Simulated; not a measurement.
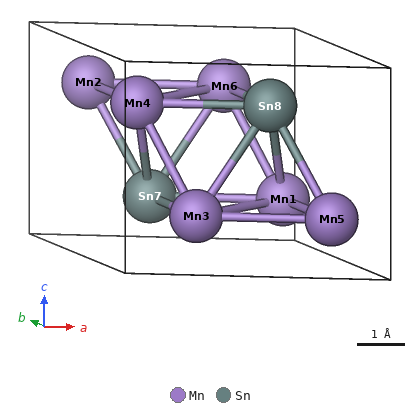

Figure 1. The structure (ball-and-stick view of the cell of the calculation, seen slightly off an axis; atoms are numbered from 1 in the order of the input). Near neighbours in the crystal (not all of them lie inside the picture): Mn has 8 Mn at 2.82 to 2.94 Å and 4 Sn at 2.86 to 2.88 Å; Sn has 12 Mn at 2.86 to 2.88 Å.

# Single-point calculation, with input and output: Mn$_{3}$Sn (part 1 of 2)

System: Mn$_{3}$Sn (P6₃/mmc, 8 atoms in the cell).
Method: DFT r2SCAN, scalar-relativistic, plane waves, PAW, spin-polarised.

The structure derives from an entry of the Crystallography Open Database. Figures and captions count atoms from 1; the log counts them from 0 in places.

### Input
```yaml
crystal:
  lattice:
    - [5.7562469602, 0.0, 0.0]
    - [-2.8781234801, 4.985056098, 0.0]
    - [0.0, 0.0, 4.5968818043]
  atoms:
    - { symbol: Mn, position: [0.8366744325, 0.6733488651, 0.25], spin: 3.5 }
    - { symbol: Mn, position: [0.1633255675, 0.8366744325, 0.75], spin: 3.5 }
    - { symbol: Mn, position: [0.3266511349, 0.1633255675, 0.25], spin: -3.5 }
    - { symbol: Mn, position: [0.1633255675, 0.3266511349, 0.75], spin: 3.5 }
    - { symbol: Mn, position: [0.8366744325, 0.1633255675, 0.25], spin: -3.5 }
    - { symbol: Mn, position: [0.6733488651, 0.8366744325, 0.75], spin: -3.5 }
    - { symbol: Sn, position: [0.3333333333, 0.6666666667, 0.25] }
    - { symbol: Sn, position: [0.6666666667, 0.3333333333, 0.75] }
basis:
  ecutwfc: 500
  ecutrho_ratio: 4
kpoints:
  mp_grid: { grid: [8, 8, 8] }
hamiltonian:
  xc: r2scan
scf:
  occupations: { method: gaussian, width: 0.05 }
  lower_state_search: "off"
output:
  forces: true
  stress: true
  eigenvalues: true
  populations: true
magnetization:
  spin_polarized: true
```

Run on 4 threads of Arm Neoverse V2, 24 GiB of memory available, shared host.

Run as:
```bash
dft run input.yaml --threads 4 --pin off --max-ram 10240MiB --backend cpu --events-out ev --progress --plain --runs-dir out
```

### Output
```
Engine: dft, aarch64-unknown-linux-gnu
Pseudopotentials: kind: paw
Pseudopotential: Mn, paw, valence charge 15, recommended cutoff 500 eV (meta_gga), Mn.paw
Pseudopotential: Sn, paw, valence charge 14, recommended cutoff 500 eV (meta_gga), Sn.paw
Functional definition: r2SCAN
  parameter k0 = 0.174
  parameter k1 = 0.065
  parameter a1 = 4.9479
  exchange = r2scan_x(k0 = k0, k1 = k1, a1 = a1)
  correlation = r2scan_c
Crystal: 8 atoms, lattice volume = 131.909 Å³
Basis set: ecut = 500 eV, 3377 PW (Γ), exchange–correlation on 180×180×144 points (64 copies of the dense FFT grid, shifted against one another)
Bands: 84, of which v1, the nominal top of the filled ones, is band 59 counted from 1 (58 counted from 0)
Symmetry: 2 space group operations
Space group: Pm (ITA 6), of the structure as read, at distance tolerance 5.1e-5 Å
Magnetic group: BNS 40.206 (UNI 304), of the structure as read, at distance tolerance 5.1e-5 Å
k-points: 170 of 512 (time reversal used)
Non-local potential: Mn, projectors of the file, l = 0: 3, l = 1: 2, l = 2: 3, l = 3: 1
Non-local potential: Sn, projectors of the file, l = 0: 2, l = 1: 2, l = 2: 2, l = 3: 2
PAW form: soft (Blöchl's): semilocal exchange-correlation on the pseudo side does not see the compensation charge
PAW frozen core: Mn, regenerated for the run's functional (the file was generated under x = pbe(κ = 0.804, μ = 0.2195149727645171), c = pbe(β = 0.06672455060314922))
PAW frozen core: Sn, regenerated for the run's functional (the file was generated under x = pbe(κ = 0.804, μ = 0.2195149727645171), c = pbe(β = 0.06672455060314922))
PAW one-centre angular grid: Mn, 590 points (default); XC on 160 Gauss nodes
PAW one-centre angular grid: Sn, 590 points (default); XC on 249 of its mesh's 2787 points in the sphere
Initial density: superposition of atomic densities (chi_scale 0.1, normalization cell)
Starting moments: Σ|m| = 21 μB on 6 of 8 sites
Starting magnetic order: altermagnet, d-wave, planar spin-momentum locking; spin-degenerate planes through Γ normal to [1 -1 0], [1 1 0] of the run's lattice
Initial wavefunctions: pseudopotential atomic-orbital guess
Functional: x = r2scan, c = r2scan; τ floored in thin density (d = 2e-4 eV/Å³)
iter 1 solved again at ethr=1.92e-3 eV; its pass at ethr=3.10e-3 eV (dr2=2.26e0 eV) is discarded
SCF iter   1: F=-35499.529490 eV  HF=-35500.484741 eV  |F-HF|=9.55e-1  |Δ(HF+E_count)|=         —  Δρ=3.40e-2 (↑3.40e-2 ↓3.40e-2)  dr2=2.27e0  dr2_τ=4.61e-2  dr2_m=1.05e0  M=-0.000 μB ∫|m|=22.484 μB  β_m=0.30  ethr=1.92e-3  ⟨swp⟩=2.0  Hψ=140429  notcnv=0
Mixer restart at iter 1: flushing history
preconditioner: auto → Kerker (q_TF=auto, 2.678 Å⁻¹)  [metal: Δε(μ)=0.001 eV  Ē_g=12.225 eV  σ=0.050 eV  W_gap=0.02  n_scr=44 (ndim 8)  ℏωp=27.1 eV  f_vac=0.000  D(μ)=9.48/eV (n_scr^D=118)]
spin=Collinear: Kerker preconditioning applied to the charge; magnetization (m = ρ↑ − ρ↓) channel mixes plain (no charge-response kernel on spin).
spin-set hold released at iteration 1 (the charge has settled, or the pull on large starting moments outlasts its swing): the magnetisation degrees of freedom join the quasi-Newton model from the next iteration; the mixer history was flushed
SCF iter   2: F=-35500.573063 eV  HF=-35500.930851 eV  |F-HF|=3.58e-1  |Δ(HF+E_count)|=   4.46e-1  Δρ=2.67e-2 (↑2.67e-2 ↓2.67e-2)  dr2=9.82e-1  dr2_τ=1.32e-2  dr2_m=7.20e-1  M=0.000 μB ∫|m|=22.870 μB  β_m=0.30  ethr=1.92e-3  ⟨swp⟩=2.2  Hψ=38534  notcnv=0  κ⁻¹=1.0e0(r=1)
SCF iter   3: F=-35501.030029 eV  HF=-35501.129889 eV  |F-HF|=9.99e-2  |Δ(HF+E_count)|=   1.99e-1  Δρ=1.86e-2 (↑1.86e-2 ↓1.86e-2)  dr2=3.97e-1  dr2_τ=7.11e-3  dr2_m=3.60e-1  M=-0.000 μB ∫|m|=23.335 μB  β_m=0.30  ethr=8.32e-4  ⟨swp⟩=2.5  Hψ=38885  notcnv=0  defer=2107  κ⁻¹=6.6e-1(r=2)
SCF iter   4: F=-35501.318643 eV  HF=-35501.306311 eV  |F-HF|=1.23e-2  |Δ(HF+E_count)|=   1.76e-1  Δρ=9.52e-3 (↑9.51e-3 ↓9.52e-3)  dr2=5.83e-2  dr2_τ=2.59e-3  dr2_m=9.57e-2  M=0.000 μB ∫|m|=23.939 μB  β_m=0.30  ethr=3.36e-4  ⟨swp⟩=2.4  Hψ=42331  notcnv=0  defer=5505  κ⁻¹=3.4e-2(r=3)
SCF iter   5: F=-35501.371786 eV  HF=-35501.371073 eV  |F-HF|=7.13e-4  |Δ(HF+E_count)|=   6.48e-2  Δρ=3.49e-3 (↑3.49e-3 ↓3.49e-3)  dr2=1.26e-2  dr2_τ=2.55e-4  dr2_m=1.11e-2  M=-0.000 μB ∫|m|=24.396 μB  β_m=0.30  ethr=4.94e-5  ⟨swp⟩=2.3  Hψ=43612  notcnv=0  defer=5755  κ⁻¹=5.1e-3(r=4)
SCF iter   6: F=-35501.378923 eV  HF=-35501.378000 eV  |F-HF|=9.24e-4  |Δ(HF+E_count)|=   6.93e-3  Δρ=2.16e-3 (↑2.16e-3 ↓2.16e-3)  dr2=8.09e-3  dr2_τ=9.09e-5  dr2_m=3.32e-3  M=0.000 μB ∫|m|=24.492 μB  β_m=0.30  ethr=1.07e-5  ⟨swp⟩=2.2  Hψ=39135  notcnv=0  defer=5731  κ⁻¹=2.6e-3(r=5)
SCF iter   7: F=-35501.383819 eV  HF=-35501.382880 eV  |F-HF|=9.39e-4  |Δ(HF+E_count)|=   4.88e-3  Δρ=1.17e-3 (↑1.17e-3 ↓1.17e-3)  dr2=2.48e-3  dr2_τ=2.12e-5  dr2_m=8.93e-4  M=0.000 μB ∫|m|=24.533 μB  β_m=0.30  ethr=6.85e-6  ⟨swp⟩=2.0  Hψ=39699  notcnv=0  defer=5731  κ⁻¹=7.8e-4(r=6)
SCF iter   8: F=-35501.385736 eV  HF=-35501.385614 eV  |F-HF|=1.22e-4  |Δ(HF+E_count)|=   2.73e-3  Δρ=5.81e-4 (↑5.81e-4 ↓5.81e-4)  dr2=8.35e-4  dr2_τ=9.96e-6  dr2_m=1.47e-4  M=0.000 μB ∫|m|=24.567 μB  β_m=0.30  ethr=2.10e-6  ⟨swp⟩=2.0  Hψ=44087  notcnv=0  defer=5729  κ⁻¹=2.0e-4(r=7)
SCF iter   9: F=-35501.386491 eV  HF=-35501.386247 eV  |F-HF|=2.44e-4  |Δ(HF+E_count)|=   6.33e-4  Δρ=4.11e-4 (↑4.11e-4 ↓4.11e-4)  dr2=5.35e-4  dr2_τ=4.54e-6  dr2_m=5.07e-5  M=0.000 μB ∫|m|=24.580 μB  β_m=0.30  ethr=7.08e-7  ⟨swp⟩=2.0  Hψ=42403  notcnv=0  defer=5701  κ⁻¹=1.1e-5(r=8)
SCF iter  10: F=-35501.386713 eV  HF=-35501.386667 eV  |F-HF|=4.67e-5  |Δ(HF+E_count)|=   4.20e-4  Δρ=2.41e-4 (↑2.41e-4 ↓2.41e-4)  dr2=1.85e-4  dr2_τ=1.55e-6  dr2_m=2.25e-5  M=-0.000 μB ∫|m|=24.582 μB  β_m=0.30  ethr=4.54e-7  ⟨swp⟩=2.0  Hψ=32720  notcnv=0  defer=5701  κ⁻¹=1.4e-5(r=8)
SCF iter  11: F=-35501.386855 eV  HF=-35501.386774 eV  |F-HF|=8.03e-5  |Δ(HF+E_count)|=   1.07e-4  Δρ=1.38e-4 (↑1.38e-4 ↓1.38e-4)  dr2=4.58e-5  dr2_τ=5.96e-7  dr2_m=3.75e-6  M=-0.000 μB ∫|m|=24.593 μB  β_m=0.30  ethr=1.57e-7  ⟨swp⟩=2.0  Hψ=44062  notcnv=0  defer=5701  κ⁻¹=3.8e-6(r=8)
SCF iter  12: F=-35501.386824 eV  HF=-35501.386802 eV  |F-HF|=2.15e-5  |Δ(HF+E_count)|=   2.83e-5  Δρ=1.01e-4 (↑1.01e-4 ↓1.01e-4)  dr2=3.00e-5  dr2_τ=2.53e-7  dr2_m=2.21e-6  M=-0.000 μB ∫|m|=24.592 μB  β_m=0.30  ethr=3.88e-8  ⟨swp⟩=2.0  Hψ=42234  notcnv=0  defer=5800  κ⁻¹=1.5e-5(r=8)
SCF iter  13: F=-35501.386835 eV  HF=-35501.386829 eV  |F-HF|=6.00e-6  |Δ(HF+E_count)|=   2.65e-5  Δρ=4.14e-5 (↑4.14e-5 ↓4.13e-5)  dr2=3.93e-6  dr2_τ=6.73e-8  dr2_m=6.02e-7  M=-0.000 μB ∫|m|=24.596 μB  β_m=0.30  ethr=2.54e-8  ⟨swp⟩=2.0  Hψ=42900  notcnv=0  defer=5800  κ⁻¹=1.2e-4(r=8)
SCF iter  14: F=-35501.386838 eV  HF=-35501.386836 eV  |F-HF|=1.47e-6  |Δ(HF+E_count)|=   7.43e-6  Δρ=2.40e-5 (↑2.40e-5 ↓2.40e-5)  dr2=1.66e-6  dr2_τ=2.92e-8  dr2_m=1.54e-7  M=-0.000 μB ∫|m|=24.595 μB  β_m=0.30  ethr=3.33e-9  ⟨swp⟩=2.0  Hψ=42876  notcnv=0  defer=5800  κ⁻¹=1.0e-4(r=8)
SCF iter  15: F=-35501.386839 eV  HF=-35501.386839 eV  |F-HF|=4.27e-7  |Δ(HF+E_count)|=   2.54e-6  Δρ=1.48e-5 (↑1.48e-5 ↓1.48e-5)  dr2=5.17e-7  dr2_τ=6.26e-9  dr2_m=8.29e-8  M=-0.000 μB ∫|m|=24.594 μB  β_m=0.30  ethr=1.41e-9  ⟨swp⟩=2.0  Hψ=42834  notcnv=0  defer=5800  κ⁻¹=3.3e-5(r=8)
SCF iter  16: F=-35501.386840 eV  HF=-35501.386840 eV  |F-HF|=7.51e-8  |Δ(HF+E_count)|=   5.49e-7  Δρ=8.99e-6 (↑8.99e-6 ↓8.98e-6)  dr2=1.87e-7  dr2_τ=1.64e-9  dr2_m=4.07e-8  M=-0.000 μB ∫|m|=24.594 μB  β_m=0.30  ethr=4.38e-10  ⟨swp⟩=2.0  Hψ=36778  notcnv=0  defer=5800  κ⁻¹=2.2e-4(r=8)
SCF iter  17: F=-35501.386840 eV  HF=-35501.386840 eV  |F-HF|=1.31e-8  |Δ(HF+E_count)|=   1.90e-7  Δρ=3.52e-6 (↑3.51e-6 ↓3.52e-6)  dr2=3.93e-8  dr2_τ=3.99e-10  dr2_m=6.65e-9  M=-0.000 μB ∫|m|=24.594 μB  ethr=8.47e-11  ⟨swp⟩=10.3  Hψ=158275  notcnv=0
SCF 1 converged in 17 iterations: F = -35501.386840 eV  dr2 = 3.93e-8
  greatest PAW one-centre occupation: 1.004 electrons in one spin orbital (limit 2), on the Mn atom at site 1 (counted from 0), in its partial waves of l = 1
```

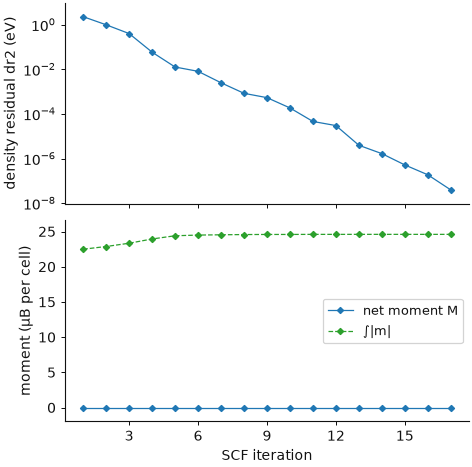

Figure 2. Convergence of the self-consistent field: density residual dr2 and magnetic moment against the SCF iteration. The residual falls at every step. The net moment stays at 0.0 μB per cell.

```
this state was not tested for a lower state beside it, because the mixer in use, unlike msr1, does not test its closes by its own steps (another_mixer; see scf.mixing.algorithm and scf.lower_state_search)
SCF converged after 17 iterations
Magnetization: -0.0000 μB (59.0000 up, 59.0000 down)
Absolute magnetization: 24.6131 μB (∫|ρ↑−ρ↓|, with the PAW one-centre terms)
Spin contamination: 11.8479 ħ² per cell (⟨S²⟩ above its minimum at these occupations)
Per-site moments (μB) at R_I (Å): [(3.869821638187339, 1.1619351971200418), (3.895916454446224, 1.1619351973577918), (-3.8758811558398865, 1.1619351971200418), (3.875881144747153, 1.1619351971200418), (-3.8959166303453916, 1.1619351973577918), (-3.869821748394665, 1.1619351971200418), (-0.006959675122268291, 1.1780355604966513), (0.006959659399783235, 1.1780355604966513)]
Free energy (F): -35501.386840 eV
Harris-Foulkes:  -35501.386840 eV  (|F-HF|=1.31e-8)
Internal energy: -35501.379072 eV  (E = F + TS)
E sigma→0 (E₀):  -35501.382956 eV
Entropy (-TS):   -0.007768 eV (-0.971 meV/atom)
Fermi energy:    14.995366 eV
--- Per-component energies (eV) ---
  E_band       = -1659.016198
  E_kinetic    = 2184.941470
  E_local      = -13064.675687  (includes V_loc(G=0)·N_el)
  E_nonlocal   = 1435.714717
  E_hartree    = 5769.794931
  E_xc         = -1398.437848
  E_vxc        = -1166.223311  (∫ρ·V_xc dr)
  E_paw        = -16214.447659  (= ΣΔE_a)
  E_vpaw       = -2668.009356  (= ΣTr[D̂ρ^β])
  E_aug_tail   = -0.000027  (compensation charges beyond the density's cutoff)
  E_vtau       = 79.654101  (kinetic-family band-sum trace: ∫τ·v_τ [+ j·A + Jᵃ·Aᵃ] dr)
  E_ewald      = -14214.041350
  E_core_change = -0.227619  (= ΣΔE_core)
  E_smearing   = -0.007768  (= −TS)
  E_closure    = -0.000000  (closes the sum)
  Σ components = -35501.386840   (vs F -35501.386840, Δ=0.00e0)
```

Time and hardware: the r2SCAN single point behind this (8 atoms in its input) took 4.7 min of wall time on 4 threads of Arm Neoverse V2. The machine was shared, so the time is rough. The program was a development build.
